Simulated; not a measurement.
# Polarisability and absorbance of two-dimensional SiSeS (model structure)

A sheet has no bulk dielectric constant, so the results for SiSeS (model structure) are given per area. The structure is a model built here, which may or may not match a known phase.

Calculated with an electronic-structure code; DFT, PBE, plane-wave PAW, default files, scalar-relativistic, independent-particle optical response without local fields.

## Step 1: The structure

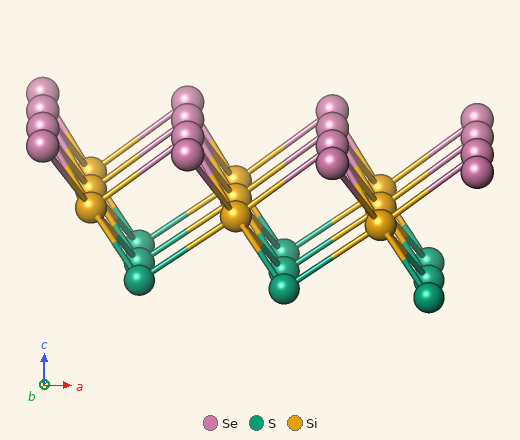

The starting structure, seen nearly edge on (selenium pink, sulfur teal, silicon orange). 3×3×1 cells are drawn. Bonds to atoms that aren't drawn are left out. Some periodic images of atoms are drawn too.

The cell holds 3 atoms: 1 Se, 1 S and 1 Si. Cell: a = 3.500 Å, b = 3.500 Å, c = 29.450 Å, α = 90.0°, β = 90.0°, γ = 120.0°. All Sn replaced by Si in a single layer of SnSeS. Vacuum lies along c. The height across the vacuum is the one that the program set for its solve, not the one typed.

## Step 2: Relaxation

Spectra hang on bond lengths, so the cell is first brought to its minimum.

This step: DFT, PBE, plane-wave PAW, default files, scalar-relativistic, relaxation.

Contents of input.yaml:

```yaml
crystal:
  lattice:
    - [3.49988098, 0.0, 0.0]
    - [-1.7499405, 3.03098584, 0.0]
    - [0.0, 0.0, 19.0352208]
  atoms:
    - { symbol: Se, position: [0.0, 0.0, 0.57420692] }
    - { symbol: S, position: [0.66666667, 0.33333333, 0.42579308] }
    - { symbol: Si, position: [0.33333333, 0.66666667, 0.49643117] }
  periodic: [true, true, false]
kpoints:
  mp_grid: { grid: [9, 9, 1] }
scf:
  occupations: { method: fermi_dirac, width: 0.05 }
hamiltonian:
  xc: pbe
  pseudopotentials: { kind: paw }
output:
  forces: true
  stress: true
relax:
  f_tol: 0.02
  max_steps: 50
  cell: {}
```

Started as:

```
$ dft run input.yaml --threads 4 --pin off --max-ram 8192MiB --backend cpu --events-out ev --progress --plain --runs-dir out
```

Numbers of over 12 decimals in the logs are rounded to 6 here.

The log of the run:

```text
Warning: crystal.periodic: the lattice vector that does not repeat stood 0.000° off the slab's normal, 19.035 Å along it as the deck builds it. The run solves the slab on a vector along the normal, 29.450 Å long, with every atom where it was (on the deck's vector they left 16.21 Å outside them, and the widest stretch free of ions among them is 1.48 Å). A fractional position that the run reports is one of the run's ce [...]
crystal.periodic: the lattice vector that does not repeat stood 0.000° off the slab's normal, 19.035 Å along it as the deck builds it. The run solves the slab on a vector along the normal, 29.450 Å long, with every atom where it was (on the deck's vector they left 16.21 Å outside them, and the widest stretch free of ions among them is 1.48 Å). A fractional position that the run reports is one of the run's cell, which [...]
Engine: dft, x86_64-unknown-linux-gnu
Pseudopotentials: kind: paw
Pseudopotential: Se, paw, valence charge 16, recommended cutoff 420 eV (normal), Se.paw
Pseudopotential: S, paw, valence charge 6, recommended cutoff 420 eV (normal), S.paw
Pseudopotential: Si, paw, valence charge 4, recommended cutoff 420 eV (normal), Si.paw
Functional definition: PBE
  parameter kappa = 0.804
  parameter beta = 0.066725
  exchange = pbe_x(kappa = kappa, mu = beta*pi^2/3)
  correlation = pbe_c(beta = beta)
Crystal: 3 atoms, lattice volume = 312.410 Å³
Basis set: ecut = 420 eV, 6069 PW (Γ), exchange–correlation on 48×48×400 points (8 copies of the dense FFT grid, shifted against one another)
Bands: 17, of which v1, the nominal top of the filled ones, is band 13 counted from 1 (12 counted from 0)
Symmetry: 6 space group operations
Space group: P3m1 (ITA 156), of the structure as read, at distance tolerance 6.8e-5 Å
k-points: 12 of 81 (time reversal used)
Non-local potential: Se, projectors of the file, l = 0: 2, l = 1: 2, l = 2: 3, l = 3: 1
Non-local potential: S, projectors of the file, l = 0: 2, l = 1: 2, l = 2: 2
Non-local potential: Si, projectors of the file, l = 0: 2, l = 1: 2, l = 2: 2
PAW form: soft (Blöchl's): semilocal exchange-correlation on the pseudo side does not see the compensation charge
PAW one-centre angular grid: Se, 590 points (default); XC on 64 Gauss nodes
PAW one-centre angular grid: S, 110 points (default); XC on 64 Gauss nodes
PAW one-centre angular grid: Si, 110 points (default); XC on 64 Gauss nodes
Initial density: superposition of atomic densities (neutral atoms: chi_scale 0, normalization atom), corrected by the library's trained network
Initial wavefunctions: pseudopotential atomic-orbital guess
Functional: x = pbe(κ = 0.804, μ = 0.219515), c = pbe(β = 0.066725)
SCF iter   1: F=—  HF=-7008.108340 eV  |F-HF|=—  |Δ(HF+E_count)|=         —  Δρ=1.25e-3  dr2=3.25e-2  ethr=1.77e-3  ⟨swp⟩=14.1  Hψ=1881  notcnv=0
preconditioner: auto → none  [insulator: Δε(μ)=0.812 eV  Ē_g=9.935 eV  σ=0.050 eV  W_gap=1.00  n_scr=16 (ndim 8)  ℏωp=8.4 eV  f_vac=0.770  D(μ)=0.00/eV (n_scr^D=0)  ε∞_Penn≈1.7]
SCF iter   2: F=—  HF=-7008.139959 eV  |F-HF|=—  |Δ(HF+E_count)|=   3.16e-2  Δρ=3.03e-3  dr2=3.16e-1  ethr=1.25e-4  ⟨swp⟩=4.5  Hψ=560  notcnv=0
SCF iter   3: F=—  HF=-7008.104692 eV  |F-HF|=—  |Δ(HF+E_count)|=   3.53e-2  Δρ=3.99e-4  dr2=1.35e-3  ethr=1.25e-4  ⟨swp⟩=3.8  Hψ=351  notcnv=0
SCF iter   4: F=—  HF=-7008.105392 eV  |F-HF|=—  |Δ(HF+E_count)|=   7.01e-4  Δρ=2.18e-4  dr2=4.12e-4  ethr=5.20e-6  ⟨swp⟩=3.3  Hψ=445  notcnv=0
SCF iter   5: F=—  HF=-7008.105470 eV  |F-HF|=—  |Δ(HF+E_count)|=   7.76e-5  Δρ=9.56e-5  dr2=2.43e-5  ethr=1.58e-6  ⟨swp⟩=2.3  Hψ=287  notcnv=0
SCF iter   6: F=—  HF=-7008.105521 eV  |F-HF|=—  |Δ(HF+E_count)|=   5.08e-5  Δρ=2.44e-5  dr2=1.88e-6  ethr=9.36e-8  ⟨swp⟩=3.2  Hψ=389  notcnv=0
SCF iter   7: F=-7008.105525 eV  HF=-7008.105525 eV  |F-HF|=1.97e-7  |Δ(HF+E_count)|=   4.34e-6  Δρ=6.51e-6  dr2=7.51e-8  ethr=3.85e-10  ⟨swp⟩=5.5  Hψ=1137  notcnv=0
SCF 1 converged in 7 iterations: F = -7008.105525 eV  dr2 = 7.51e-8
  greatest PAW one-centre occupation: 1.000 electrons in one spin orbital (limit 2), on the Se atom at site 0 (counted from 0), in its partial waves of l = 2
relax step   1: F+E_penalty+E_count = -7008.10552544 eV  Δ(F+E_penalty+E_count) = +0.000e0 eV  max|allowed force component| = 7.089e-1 eV/Å  Δτ_max = 0.0000 Å  P = -3.660 N/m  Ω = 312.410 Å³  fix = [c, alpha, beta]  reactions: c -0.000 N/m  (7 SCF iters, dr2 threshold 1.00e-7 eV, accepted)
Crystal: 3 atoms, lattice volume = 303.276 Å³
Basis set: ecut = 420 eV, 5895 PW (Γ), exchange–correlation on 48×48×400 points (8 copies of the dense FFT grid, shifted against one another)
Initial density: handed on by an earlier stage of this run
Initial wavefunctions: those handed on with the density
iter 1 solved again at ethr=4.70e-5 eV; its pass at ethr=3.10e-3 eV (dr2=1.22e-2 eV) is discarded
SCF iter   1: F=—  HF=-7008.186106 eV  |F-HF|=—  |Δ(HF+E_count)|=         —  Δρ=1.72e-3  dr2=1.26e-2  ethr=4.70e-5  ⟨swp⟩=2.3  Hψ=1826  notcnv=0
preconditioner: auto → none  [insulator: Δε(μ)=0.908 eV  Ē_g=10.291 eV  σ=0.050 eV  W_gap=1.00  n_scr=16 (ndim 8)  ℏωp=8.5 eV  f_vac=0.771  D(μ)=0.00/eV (n_scr^D=0)  ε∞_Penn≈1.7]
SCF iter   2: F=—  HF=-7008.184707 eV  |F-HF|=—  |Δ(HF+E_count)|=   1.40e-3  Δρ=8.90e-4  dr2=9.73e-3  ethr=4.70e-5  ⟨swp⟩=2.6  Hψ=333  notcnv=0
SCF iter   3: F=—  HF=-7008.184510 eV  |F-HF|=—  |Δ(HF+E_count)|=   1.98e-4  Δρ=7.26e-4  dr2=1.14e-2  ethr=3.74e-5  ⟨swp⟩=3.2  Hψ=331  notcnv=0
SCF iter   4: F=—  HF=-7008.183262 eV  |F-HF|=—  |Δ(HF+E_count)|=   1.25e-3  Δρ=3.72e-4  dr2=5.39e-4  ethr=3.74e-5  ⟨swp⟩=2.1  Hψ=276  notcnv=0
SCF iter   5: F=—  HF=-7008.183264 eV  |F-HF|=—  |Δ(HF+E_count)|=   2.62e-6  Δρ=1.78e-4  dr2=1.26e-4  ethr=2.07e-6  ⟨swp⟩=2.3  Hψ=334  notcnv=0
SCF iter   6: F=—  HF=-7008.183181 eV  |F-HF|=—  |Δ(HF+E_count)|=   8.27e-5  Δρ=7.65e-5  dr2=3.62e-5  ethr=4.85e-7  ⟨swp⟩=2.8  Hψ=389  notcnv=0
SCF iter   7: F=—  HF=-7008.183174 eV  |F-HF|=—  |Δ(HF+E_count)|=   7.41e-6  Δρ=3.89e-5  dr2=1.16e-5  ethr=1.39e-7  ⟨swp⟩=2.8  Hψ=295  notcnv=0
SCF iter   8: F=—  HF=-7008.183171 eV  |F-HF|=—  |Δ(HF+E_count)|=   3.41e-6  Δρ=8.20e-6  dr2=5.12e-7  ethr=4.46e-8  ⟨swp⟩=3.1  Hψ=410  notcnv=0
SCF iter   9: F=-7008.183170 eV  HF=-7008.183170 eV  |F-HF|=2.31e-8  |Δ(HF+E_count)|=   1.62e-7  Δρ=2.05e-6  dr2=2.67e-8  ethr=1.15e-9  ⟨swp⟩=6.6  Hψ=856  notcnv=0
SCF 2 converged in 9 iterations: F = -7008.183170 eV  dr2 = 2.67e-8
relax step   2: F+E_penalty+E_count = -7008.18317045 eV  Δ(F+E_penalty+E_count) = -7.765e-2 eV  max|allowed force component| = 2.537e-1 eV/Å  Δτ_max = 0.0506 Å  P = -1.319 N/m  Ω = 303.276 Å³  energy of the carried Pulay correction = +1.257e-4 eV  fix = [c, alpha, beta]  reactions: c -0.000 N/m  (9 SCF iters, dr2 threshold 3.00e-7 eV, accepted)
Crystal: 3 atoms, lattice volume = 292.704 Å³
Basis set: ecut = 420 eV, 5751 PW (Γ), exchange–correlation on 48×48×400 points (8 copies of the dense FFT grid, shifted against one another)
iter 1 solved again at ethr=3.30e-5 eV; its pass at ethr=3.10e-3 eV (dr2=8.57e-3 eV) is discarded
SCF iter   1: F=—  HF=-7008.196796 eV  |F-HF|=—  |Δ(HF+E_count)|=         —  Δρ=1.11e-3  dr2=9.41e-3  ethr=3.30e-5  ⟨swp⟩=3.0  Hψ=1891  notcnv=0
preconditioner: auto → none  [insulator: Δε(μ)=0.746 eV  Ē_g=10.412 eV  σ=0.050 eV  W_gap=1.00  n_scr=16 (ndim 8)  ℏωp=8.7 eV  f_vac=0.769  D(μ)=0.00/eV (n_scr^D=0)  ε∞_Penn≈1.7]
SCF iter   2: F=—  HF=-7008.198020 eV  |F-HF|=—  |Δ(HF+E_count)|=   1.22e-3  Δρ=1.08e-3  dr2=2.96e-2  ethr=3.30e-5  ⟨swp⟩=3.4  Hψ=366  notcnv=0  recentre
SCF iter   3: F=—  HF=-7008.195258 eV  |F-HF|=—  |Δ(HF+E_count)|=   2.76e-3  Δρ=7.08e-4  dr2=6.16e-3  ethr=3.30e-5  ⟨swp⟩=3.4  Hψ=354  notcnv=0
SCF iter   4: F=—  HF=-7008.194293 eV  |F-HF|=—  |Δ(HF+E_count)|=   9.65e-4  Δρ=2.71e-4  dr2=2.06e-4  ethr=2.37e-5  ⟨swp⟩=1.9  Hψ=256  notcnv=0
SCF iter   5: F=—  HF=-7008.194267 eV  |F-HF|=—  |Δ(HF+E_count)|=   2.60e-5  Δρ=1.02e-4  dr2=3.24e-5  ethr=7.91e-7  ⟨swp⟩=3.6  Hψ=425  notcnv=0
SCF iter   6: F=—  HF=-7008.194267 eV  |F-HF|=—  |Δ(HF+E_count)|=   3.90e-8  Δρ=6.17e-5  dr2=1.82e-5  ethr=1.25e-7  ⟨swp⟩=3.0  Hψ=395  notcnv=0
SCF iter   7: F=—  HF=-7008.194262 eV  |F-HF|=—  |Δ(HF+E_count)|=   4.58e-6  Δρ=2.32e-5  dr2=2.55e-6  ethr=6.98e-8  ⟨swp⟩=2.8  Hψ=317  notcnv=0
SCF iter   8: F=-7008.194261 eV  HF=-7008.194261 eV  |F-HF|=1.49e-7  |Δ(HF+E_count)|=   8.36e-7  Δρ=6.66e-6  dr2=2.14e-7  ethr=1.15e-9  ⟨swp⟩=5.8  Hψ=1105  notcnv=0
SCF 3 converged in 8 iterations: F = -7008.194261 eV  dr2 = 2.14e-7
relax step   3: F+E_penalty+E_count = -7008.19426126 eV  Δ(F+E_penalty+E_count) = -1.109e-2 eV  max|allowed force component| = 7.016e-2 eV/Å  Δτ_max = 0.0291 Å  P = +0.628 N/m  Ω = 292.704 Å³  energy of the carried Pulay correction = +2.760e-4 eV  fix = [c, alpha, beta]  reactions: c +0.000 N/m  (8 SCF iters, dr2 threshold 3.00e-7 eV, accepted)
[...]
relax step   4: F+E_penalty+E_count = -7008.19658031 eV  Δ(F+E_penalty+E_count) = -2.319e-3 eV  max|allowed force component| = 1.168e-1 eV/Å  Δτ_max = 0.0128 Å  P = +0.005 N/m  Ω = 296.050 Å³  energy of the carried Pulay correction = +2.279e-4 eV  fix = [c, alpha, beta]  reactions: c +0.000 N/m  (7 SCF iters, dr2 threshold 3.00e-7 eV, accepted)
[...]
relax step   5: F+E_penalty+E_count = -7008.19696697 eV  Δ(F+E_penalty+E_count) = -3.867e-4 eV  max|allowed force component| = 2.060e-3 eV/Å  Δτ_max = 0.0041 Å  P = -0.008 N/m  Ω = 295.974 Å³  energy of the carried Pulay correction = +2.290e-4 eV  fix = [c, alpha, beta]  reactions: c -0.000 N/m  (5 SCF iters, dr2 threshold 3.00e-7 eV, accepted)
Initial wavefunctions: pseudopotential atomic-orbital guess (no wavefunctions were taken with the density)
iter 1 solved again at ethr=3.34e-7 eV; its pass at ethr=3.10e-3 eV (dr2=8.69e-5 eV) is discarded
SCF iter   1: F=—  HF=-7008.196872 eV  |F-HF|=—  |Δ(HF+E_count)|=         —  Δρ=1.51e-5  dr2=2.23e-7  ethr=3.34e-7  ⟨swp⟩=5.6  Hψ=2715  notcnv=0
preconditioner: auto → none  [insulator: Δε(μ)=0.767 eV  Ē_g=10.368 eV  σ=0.050 eV  W_gap=1.00  n_scr=16 (ndim 8)  ℏωp=8.6 eV  f_vac=0.770  D(μ)=0.00/eV (n_scr^D=0)  ε∞_Penn≈1.7]
SCF iter   2: F=—  HF=-7008.196768 eV  |F-HF|=—  |Δ(HF+E_count)|=   1.04e-4  Δρ=7.72e-6  dr2=5.44e-8  ethr=8.58e-10  ⟨swp⟩=3.9  Hψ=532  notcnv=0
SCF iter   3: F=—  HF=-7008.196768 eV  |F-HF|=—  |Δ(HF+E_count)|=   9.98e-8  Δρ=2.76e-6  dr2=1.34e-7  ethr=2.09e-10  ⟨swp⟩=3.0  Hψ=357  notcnv=0
SCF iter   4: F=—  HF=-7008.196768 eV  |F-HF|=—  |Δ(HF+E_count)|=   9.60e-9  Δρ=1.59e-6  dr2=7.12e-8  ethr=2.09e-10  ⟨swp⟩=2.3  Hψ=277  notcnv=0
SCF iter   5: F=—  HF=-7008.196768 eV  |F-HF|=—  |Δ(HF+E_count)|=   6.65e-9  Δρ=6.44e-7  dr2=3.39e-9  ethr=2.09e-10  ⟨swp⟩=2.1  Hψ=232  notcnv=0
SCF iter   6: F=—  HF=-7008.196768 eV  |F-HF|=—  |Δ(HF+E_count)|=  3.27e-10  Δρ=2.08e-7  dr2=1.08e-10  ethr=1.30e-11  ⟨swp⟩=2.6  Hψ=291  notcnv=0
SCF iter   7: F=—  HF=-7008.196768 eV  |F-HF|=—  |Δ(HF+E_count)|=  9.00e-11  Δρ=6.34e-8  dr2=2.36e-11  ethr=1.00e-12  ⟨swp⟩=3.0  Hψ=374  notcnv=0
SCF iter   8: F=-7008.196768 eV  HF=-7008.196768 eV  |F-HF|=2.18e-11  |Δ(HF+E_count)|=  3.64e-12  Δρ=1.72e-8  dr2=4.57e-13  ethr=1.00e-12  ⟨swp⟩=8.6  Hψ=1128  notcnv=0
SCF 6 converged in 8 iterations: F = -7008.196768 eV  dr2 = 4.57e-13
relax step   6: F+E_penalty+E_count = -7008.19676769 eV  Δ(F+E_penalty+E_count) = +1.993e-4 eV  max|allowed force component| = 1.846e-3 eV/Å  Δτ_max = 0.0000 Å  P = -0.009 N/m  Ω = 295.974 Å³  fix = [c, alpha, beta]  reactions: c -0.000 N/m  stress off target by 9.41e-3 N/m on what of the cell is left free  SCF on the basis re-selected at this cell (its energy is not comparable with the rows above)  (8 SCF iters)
basis re-selected at this cell: Δ(F+E_penalty+E_count) = +1.993e-4 eV, ΔP = -0.001 N/m vs the last step (what re-selecting the basis moved, of the pressure what is left beyond the Pulay correction that the steps carried, after the strain that the cell walked since its last selection, with what the two solves' SCF thresholds leave and, on support functions, any second-order correction that the steps lacked; it is no m [...]
SCF converged after 8 iterations
Free energy (F): -7008.196768 eV
Harris-Foulkes:  -7008.196768 eV  (|F-HF|=2.18e-11)
Internal energy: -7008.196702 eV  (E = F + TS)
E sigma→0 (E₀):  -7008.196735 eV
Entropy (-TS):   -0.000066 eV (-0.022 meV/atom)
Fermi energy:    -5.451633 eV
--- Per-component energies (eV) ---
  E_band       = -712.728404
  E_kinetic    = 269.000873
  E_local      = -38693.579409  (includes V_loc(G=0)·N_el)
  E_nonlocal   = -543.977383
  E_hartree    = 19138.813465
  E_xc         = -257.548325
  E_vxc        = -233.888903  (∫ρ·V_xc dr)
  E_paw        = -3023.834325  (= ΣΔE_a)
  E_vpaw       = 212.090102  (= ΣTr[D̂ρ^β])
  E_aug_tail   = -0.000618  (compensation charges beyond the density's cutoff)
  E_ewald      = 16102.929019
  E_smearing   = -0.000066  (= −TS)
  E_closure    = 0.000000  (closes the sum)
  Σ components = -7008.196768   (vs F -7008.196768, Δ=0.00e0)
--- Forces (eV/Å), atoms counted from 1 ---
  atom   1  Se    -0.00000000    -0.00000000    -0.00093985
  atom   2  S      0.00000000     0.00000000     0.00184582
  atom   3  Si    -0.00000000    -0.00000000    -0.00090574
  max |Σ_I F_I| component: 2.36e-7 eV/Å
--- 2D stress c σ (N/m, compression-positive) ---
       -0.009408      -0.000000      -0.000000
        0.000000      -0.009408      -0.000000
       -0.000000      -0.000000      -0.000000
  P = ½ c Tr σ = -0.0094 N/m
--- Relaxed structure (5 steps of the walk, 5 accepted, 1 SCFs on fresh bases) ---
  F+E_penalty+E_count = -7008.19676769 eV   max|allowed force component| = 1.846e-3 eV/Å   (the final SCF, on the basis selected at the relaxed cell)
  cell:  # Å, volume = 295.9736 Å³
    - [3.406569, 5.619572236086427e-9, 0]
    - [-1.703284, 2.950175, 0]
    - [0, 0, 29.450180]
  atoms:
    - { symbol: Se, position: [0, 0, 0.370105] }
    - { symbol: S, position: [0.666667, 0.333333, 0.276436] }
    - { symbol: Si, position: [0.333333, 0.666667, 0.320682] }
```

It took 17 s on 4 threads of Intel Xeon Platinum 8259CL at 2.50GHz (Skylake/Cascade Lake), shared host; peak memory 0.62 GiB.

With the open boundary the program solves in a cell lengthened to 29.5 Å along the normal; volumes below are of that cell.

The steps of the relaxation:

| step | energy less that of the first step (eV) | largest force component (eV/Å) | volume (Å³) |
| --- | --- | --- | --- |
| 1 | 0.0000 | 0.7089 | 312.41 |
| 2 | -0.0776 | 0.2537 | 303.28 |
| 3 | -0.0887 | 0.0702 | 292.70 |
| 4 | -0.0911 | 0.1168 | 296.05 |
| 5 | -0.0914 | 0.0021 | 295.97 |
| 6* | -0.0912 | 0.0018 | 295.97 |

Relaxation steps marked * repeat the geometry before them on a plane-wave basis chosen anew for their cell, so energy and pressure can jump there.

The run keeps the 6 symmetry operations that it works with, so distortions that break them were not tested.

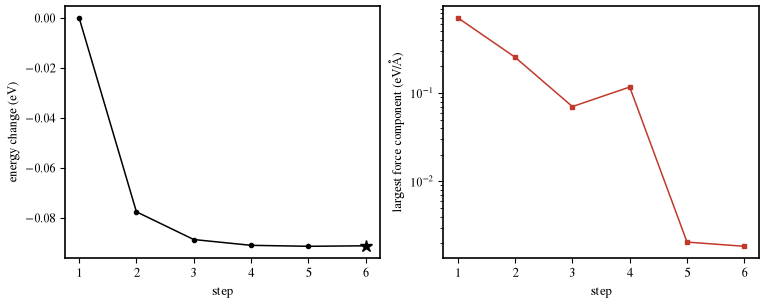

Energy and largest force along the relaxation. Stars mark steps on a basis chosen anew.

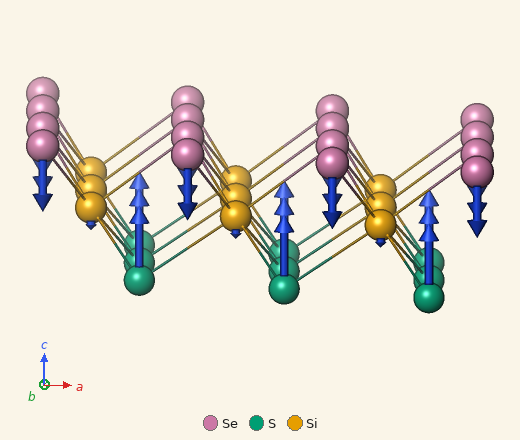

Displacements in the relaxation, exaggerated, measured against the changing cell; the longest in the cell stands for 0.04 Å. Bonds to atoms that aren't drawn are left out. 3×3×1 cells are drawn. Some periodic images of atoms are drawn too.

| cell as run | before | after | change |
| --- | --- | --- | --- |
| a (Å) | 3.500 | 3.407 | -2.7 % |
| b (Å) | 3.500 | 3.407 | -2.7 % |

The atoms that moved most (Å, along periodic axes as changes of fractional coordinates times the final cell, across vacuum about the mean position):

| atom | dx | dy | dz | length |
| --- | --- | --- | --- | --- |
| S2 | 0.000 | 0.000 | 0.036 | 0.036 |
| Se1 | 0.000 | 0.000 | -0.030 | 0.030 |
| Si3 | 0.000 | 0.000 | -0.006 | 0.006 |

Final coordinates:

```xyz
3
Lattice="3.4066 0.0000 0.0000 -1.7033 2.9502 0.0000 0.0000 0.0000 29.4502" Properties=species:S:1:pos:R:3
Se    0.0000    0.0000   10.8997
S     1.7033    0.9834    8.1411
Si    0.0000    1.9668    9.4441
```

The relaxation ends with a largest force component of 0.0018 eV/Å.

(Part 1 of 2 ends here.)

[Logs are printed without paths, hosts, clocks, repeated set-up lines and the standing remarks that a program may print on its own settings, such as how far it seeks lower states.]

[Hosts, paths, dates, database ids (printed as entryN), source tags and the programs' standing remarks are cut or masked in the printed files.]
